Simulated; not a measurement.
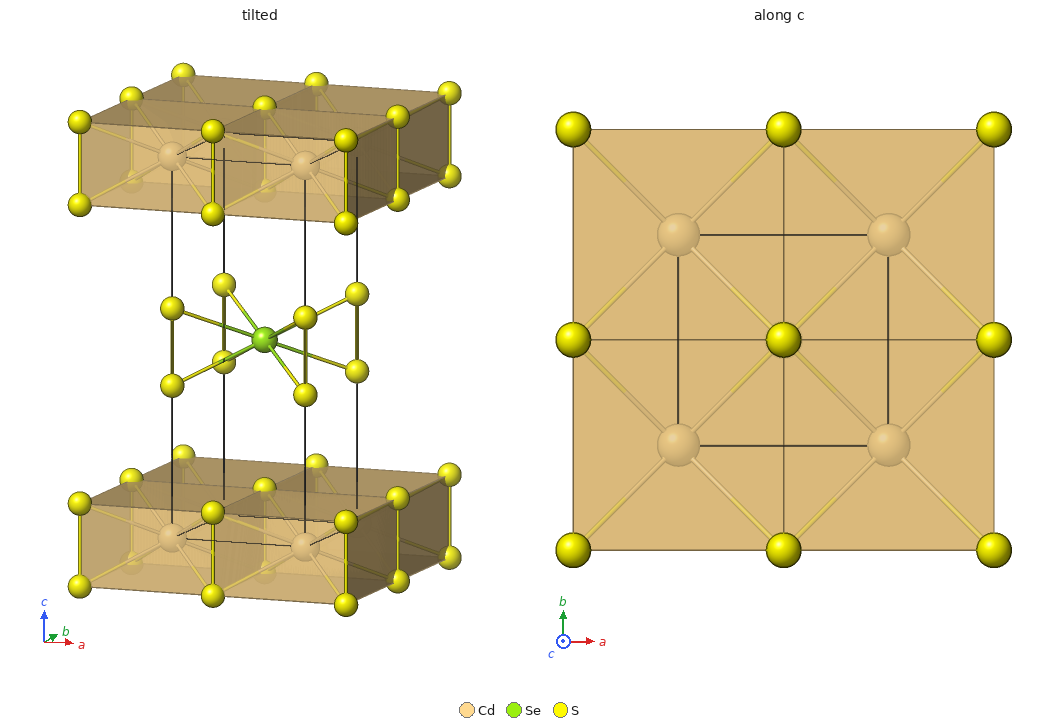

A polyhedral rendering, viewed slightly off an axis and along the c axis. Atoms at the boundary of the conventional unit cell (the box) are drawn once for each face, edge or corner they touch. A few atoms beyond the faces are included. Cell: a = 3.73 Å, b = 3.73 Å, c = 10.12 Å, α = 90.00°, β = 90.00°, γ = 90.00°.

The initial geometry was a structure type filled with these elements by a generator (whether the compound takes this form wasn't checked). Earlier steps of the study, as a rule a relaxation of our own, may have changed the cell and positions, so they can lie some per cent off the listed ones. The program was used for an electronic-structure calculation on it.

> What can be read from this drawing?

Formula: CdSeS$_{4}$. The lattice is primitive tetragonal and the space group P4/mmm (No. 123). The cell comprises 1 formula unit: 1 Cd, 1 Se, 4 S. Cd bonds to eight S at about 2.9 Å. The Se atoms are each bonded to eight S at about 2.8 Å. S takes two kinds of site: 2g with four Se and one S (about 2.8 Å to Se, 2.0 Å to S); 2h with four Cd and one S (about 2.9 Å to Cd, 2.2 Å to S). The bonds build CdS2 and SeS2 layers parallel to (001).

Run with DFT PBE, scalar-relativistic, plane waves, PAW and these settings: a kinetic-energy cutoff of 420 eV, k-point mesh 10×10×4, Gaussian smearing of 0.1 eV, no spin polarisation.

> What is the band gap, if any?

A metal: bands cross the Fermi level.

> Give the Bader charge of each element.

Cd +0.92 e; Se +0.24 e; S -0.47 to -0.11 e.

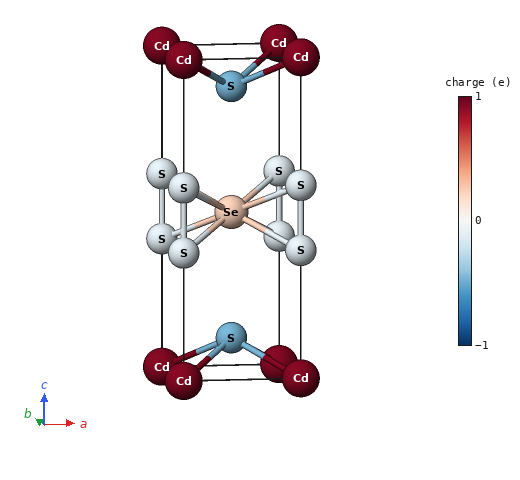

The atoms coloured by those charges. The run's cell of 6 atoms is drawn.

> Is this the optimised geometry for these settings?

Yes. All forces vanish to within 0.01 eV/Å. The pressure is 0.0 GPa, close to zero.

Time and hardware: the PBE single point behind this (6 atoms in its input) took 85 s on one thread of Arm Neoverse V2, with a peak memory of 0.73 GiB. The command was `dft run input.yaml --threads 1 --pin off --max-ram 2560MiB --backend cpu --events-out ev --progress --plain --runs-dir out`. The host was shared, so the time is rough. The program was a development build.
